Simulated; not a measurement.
# The band structure of MoSe₂

A single layer of MoSe₂ with a hexagonal cell, 3.3 Å from its lowest to its highest nuclei, with a = 3.320 Å in the plane. The bands below were computed with PBE (a plane-wave cutoff of 420 eV and 8 × 8 × 1 k-points). Zero is the top of the valence band.

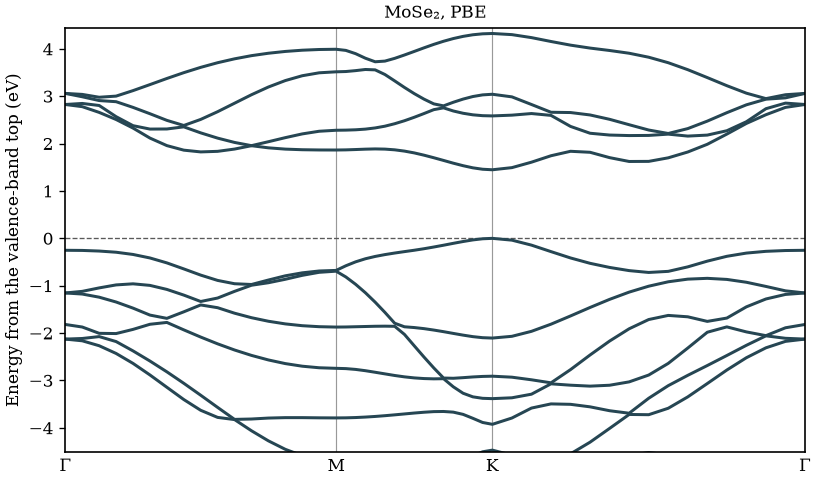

Both band edges lie at K on this path. The smallest gap on the path, 1.45 eV, is a vertical one to within 0.01 eV. PBE as a rule gives too small a gap, so the measured one is probably larger. The run leaves out spin–orbit coupling, which splits some of these bands by up to a few tenths of an eV.

```
point  highest filled (eV)  lowest empty (eV)  difference (eV)
    Γ                −0.25               2.83             3.08
    M                −0.68               1.86             2.54
    K                 0.00               1.45             1.45
```

Measured cost: 6.1 s on 4 threads of Arm Neoverse N1, shared host (SCF and bands, PBE, MoSe2, 3 atoms, k-mesh 8×8×1, cutoff 420 eV).
